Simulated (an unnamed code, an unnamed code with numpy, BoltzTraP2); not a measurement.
# Carriers in BeS, part 3 of 3

Wanted: the gap, valleys, effective masses and constant-relaxation-time transport of BeS.

unnamed code; DFT LDA, scalar-relativistic, plane waves, PAW.

So far, gap on the ground-state mesh (eV): step 2 (a first look on a coarse mesh) 2.90; step 3 (relaxing cell and atoms, k-mesh 8×8×8, smearing width 0.02 eV) 2.82; step 6 (k-mesh 8×8×8, smearing width 0.01 eV, other band count) 2.82. Also hole density-of-states mass at 300 K (m_e): step 7 (transport from the interpolated bands) 2.04.

The database entry behind the starting cell differs from later determinations by our own check (0.1 to 0.3 % short, probably kX units), so it need not match the best structure at ambient conditions.

## (8) BoltzTraP2 (continued)

Resolved: 1.6 or more steps of the interpolation mesh to the thermal or Fermi wavevector, and some 400 points in the thermal shell; interpolated between the rows of .condtens and .halltens to the stated doping; x, y and z agree. Transport, by row:

| T (K) | doping (cm^-3, + holes) | mu - E_VBM (eV) | S x (uV/K) | sigma/tau x (1/(Ω m s)) | kappa_e/tau x (W/(m K s)) | R_H xyz, B along z (cm³/C) | resolved by the mesh |
| --- | --- | --- | --- | --- | --- | --- | --- |
| 250 | -1.00e21 | 3.232 | -21.9 | 6.64e19 | 4.02e14 | -0.00568 | yes |
| 250 | -3.00e20 | 3.014 | -48.1 | 2.18e19 | 1.29e14 | -0.0192 | no |
| 250 | -1.00e20 | 2.913 | -85.7 | 7.54e18 | 4.23e13 | -0.0585 | no |
| 250 | -3.00e19 | 2.855 | -164.7 | 2.37e18 | 1.13e13 | -0.191 | no |
| 250 | -1.00e19 | 2.821 | -251.8 | 7.79e17 | 3.62e12 | -0.584 | no |
| 250 | -1.00e18 | 2.766 | -445.3 | 7.71e16 | 3.58e11 | -5.92 | no |
| 250 | 1.00e18 | 0.0855 | 575.9 | 4.78e16 | 2.07e11 | 5.31 | yes |
| 250 | 1.00e19 | 0.0348 | 378.5 | 4.79e17 | 2.08e12 | 0.528 | yes |
| 250 | 3.00e19 | 0.0087 | 285.7 | 1.44e18 | 6.26e12 | 0.174 | yes |
| 250 | 1.00e20 | -0.0249 | 187 | 4.80e18 | 2.15e13 | 0.0505 | no |
| 250 | 3.00e20 | -0.0698 | 106.2 | 1.40e19 | 7.10e13 | 0.0163 | no |
| 250 | 1.00e21 | -0.1642 | 52.1 | 4.30e19 | 2.49e14 | 0.00475 | yes |
| 500 | -1.00e21 | 3.228 | -43.4 | 6.62e19 | 7.79e14 | -0.00564 | yes |
| 500 | -3.00e20 | 3.006 | -89.3 | 2.16e19 | 2.36e14 | -0.0192 | yes |
| 500 | -1.00e20 | 2.897 | -154.3 | 7.44e18 | 7.58e13 | -0.058 | no |
| 500 | -3.00e19 | 2.821 | -245 | 2.28e18 | 2.17e13 | -0.193 | yes |
| 500 | -1.00e19 | 2.766 | -336 | 7.62e17 | 7.09e12 | -0.58 | yes |
| 500 | -1.00e18 | 2.663 | -532.8 | 7.63e16 | 7.01e11 | -5.81 | yes |
| 500 | 1.00e18 | 0.2204 | 656.8 | 4.60e16 | 3.94e11 | 4.96 | yes |
| 500 | 1.00e19 | 0.1204 | 458.7 | 4.60e17 | 3.96e12 | 0.496 | yes |
| 500 | 3.00e19 | 0.0714 | 364.7 | 1.38e18 | 1.19e13 | 0.165 | yes |
| 500 | 1.00e20 | 0.0138 | 263.2 | 4.56e18 | 4.05e13 | 0.049 | yes |
| 500 | 3.00e20 | -0.0497 | 175.6 | 1.34e19 | 1.27e14 | 0.0161 | yes |
| 500 | 1.00e21 | -0.1556 | 96.3 | 4.24e19 | 4.47e14 | 0.00473 | yes |
| 750 | -1.00e21 | 3.221 | -64.4 | 6.56e19 | 1.12e15 | -0.00562 | yes |
| 750 | -3.00e20 | 2.992 | -124.8 | 2.13e19 | 3.30e14 | -0.0191 | yes |
| 750 | -1.00e20 | 2.869 | -200.9 | 7.30e18 | 1.07e14 | -0.0578 | yes |
| 750 | -3.00e19 | 2.771 | -297 | 2.22e18 | 3.13e13 | -0.193 | yes |
| 750 | -1.00e19 | 2.695 | -389.5 | 7.42e17 | 1.03e13 | -0.579 | yes |
| 750 | -1.00e18 | 2.543 | -586.8 | 7.44e16 | 1.03e12 | -5.79 | yes |
| 750 | 1.00e18 | 0.3719 | 706.6 | 4.41e16 | 5.72e11 | 4.87 | yes |
| 750 | 1.00e19 | 0.2225 | 508.5 | 4.41e17 | 5.75e12 | 0.487 | yes |
| 750 | 3.00e19 | 0.1501 | 414.2 | 1.32e18 | 1.73e13 | 0.162 | yes |
| 750 | 1.00e20 | 0.0676 | 312 | 4.38e18 | 5.82e13 | 0.0484 | yes |
| 750 | 3.00e20 | -0.0169 | 221.8 | 1.30e19 | 1.78e14 | 0.016 | yes |
| 750 | 1.00e21 | -0.1401 | 133.1 | 4.15e19 | 6.19e14 | 0.00476 | yes |

## (9) Transport again, with the gap or the interpolation changed

Another number of star functions tests whether the interpolation has settled.

This step: DFT LDA, scalar-relativistic, plane waves, PAW (unnamed code with numpy post-processing).

Numbers from this step:

```
hole density-of-states mass at 300 K     : 2.07 m_e, all valleys
electron density-of-states mass at 300 K : 0.86 m_e, all valleys; rough where light
```

Mean of the diagonal. The Seebeck coefficient by n-type doping:

| n-type doping (cm^-3) | 300 K (μV/K) | 600 K (μV/K) | 900 K (μV/K) |
| --- | --- | --- | --- |
| 1.0e17 | -662 | -753 | -808 |
| 1.0e18 | -464 | -555 | -610 |
| 3.0e18 | -370 | -460 | -516 |
| 1.0e19 | -269 | -358 | -412 |
| 3.0e19 | -181 | -266 | -320 |
| 1.0e20 | - | -173 | -222 |
| 3.0e20 | -55.4 | -104 | -143 |
| 1.0e21 | -26.1 | -51.9 | -76.7 |

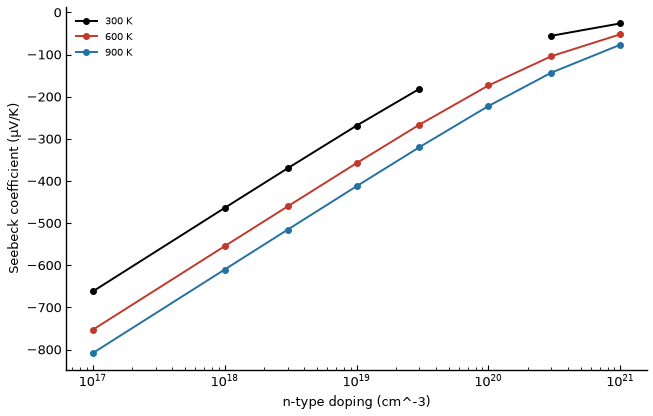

Seebeck coefficient, plotted against n-type doping.

Mean of the diagonal. Table of Seebeck coefficient by p-type doping:

| p-type doping (cm^-3) | 300 K (μV/K) | 600 K (μV/K) | 900 K (μV/K) |
| --- | --- | --- | --- |
| 1.0e17 | 794 | 875 | 926 |
| 1.0e18 | 596 | 677 | 728 |
| 3.0e18 | 502 | 582 | 633 |
| 1.0e19 | 398 | 479 | 530 |
| 3.0e19 | 304 | 384 | 435 |
| 1.0e20 | 204 | 283 | 333 |
| 3.0e20 | 120 | 194 | 242 |
| 1.0e21 | 60 | 111 | 151 |

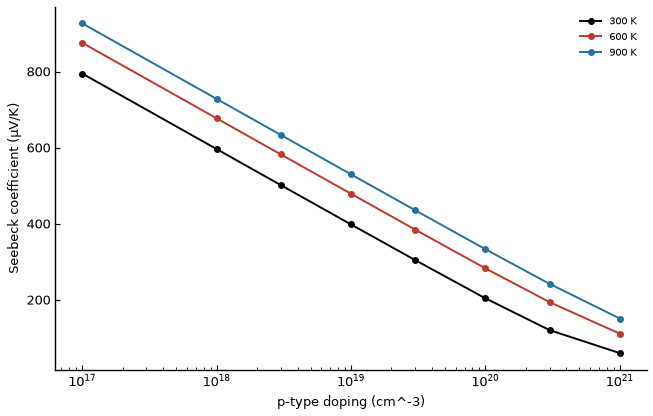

Seebeck coefficient, plotted against p-type doping.

Settings: bands on 24×24×24 points, 558 star functions (1 a point), sums on 81×81×81; no shift of the gap.

For p-type 1e18 cm⁻³ at 900 K the Seebeck coefficient goes from 730 to 728 µV/K.

## (10) What came out

```
gap                                                      : 2.825 eV, indirect
valence-band maximum                                     : Γ
conduction-band minimum                                  : X
electron masses (mₑ)                                     : 0.276, 0.276, 0.798
electron valleys                                         : 3
hole masses along [100], from the top branch down (mₑ)   : 0.527, 0.527, 0.337
hole masses along [111], from the top branch down (mₑ)   : 1.27, 1.27, 0.193
Seebeck coefficient at 300 K, n-type 1e19 cm⁻³ (x, y, z) : -271, -271, -271 µV/K
Seebeck coefficient at 300 K, p-type 1e19 cm⁻³ (x, y, z) : 399, 399, 399 µV/K
```

BeS has an indirect gap of 2.82 eV at this level, from Γ to X, with conductivity masses of 0.35 mₑ (from the curvature) for electrons and 0.59 mₑ (thermal average) for holes. The conduction valley is anisotropic: its heaviest mass is 2.9 times its lightest. The valence top is 3-fold degenerate, so holes have several branches whose masses depend on direction. At 1e20 cm⁻³ and 300 K the power factor over τ is larger for holes, by a factor of 2.4; equal relaxation times are assumed, which favours heavy bands. Between 1e17 and 1e18 cm⁻³ the Seebeck coefficient of holes falls by 198 µV/K, the (k/e) ln 10 = 198 µV/K a decade of a non-degenerate gas. Semilocal functionals usually give gaps that are too small, and light masses that are too light along with them. Without spin–orbit coupling the valence top is threefold; the coupling would split off one band and change the heavy-hole masses.

Measured cost of this study's runs, whether or not they are used above (LDA, BeS, 2 atoms), all on 2 threads of Arm Neoverse V2, shared host:

| program | run | k-mesh | cutoff | dense mesh | wall time |
| --- | --- | --- | --- | --- | --- |
| unnamed code | cell relaxation | 8×8×8 | 420 eV | – | 1 s |
| unnamed code | SCF, dense-mesh levels and bands, from a saved state | 8×8×8 | 420 eV | 24×24×24 | 4.1 s |
| BoltzTraP2 | BoltzTraP2 interpolation and integration | – | – | 24×24×24 | 9 s |

[Launcher and loader lines and one remark on files are left out of these logs.]

[Logs are printed without paths, hosts, clocks, repeated set-up lines and the standing remarks that a program may print on its own settings, such as how far it seeks lower states.]

[Hosts, paths, dates, database ids (printed as entryN), source tags and the programs' standing remarks are cut or masked in the printed files.]
